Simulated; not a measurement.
# The band structure of CsSnBr₃

CsSnBr₃, cubic, space group Pm3̄m (No. 221), with a = 5.839 Å. The plot shows bands calculated with the PBEsol functional (a plane-wave cutoff of 420 eV and 4 × 4 × 4 k-points). Zero is the top of the valence band.

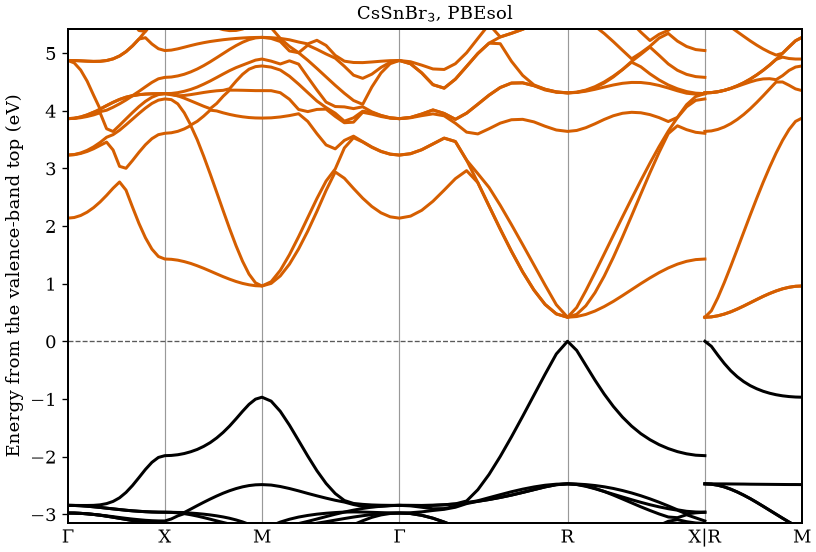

**Where on the path is the highest filled state?** At R.

**Where does the lowest empty state lie?** At R.

**Is the gap on this path direct, and how large is it?** Direct, 0.42 eV.

No spin–orbit coupling is included, which for Sn changes the bands noticeably.

Measured cost: 5.1 s on 4 threads of Intel Xeon Platinum 8581C at 2.30GHz (Emerald Rapids), shared host (SCF, bands and DOS, PBEsol, CsSnBr3, 5 atoms, k-mesh 4×4×4, cutoff 420 eV, dense mesh 8×8×8).
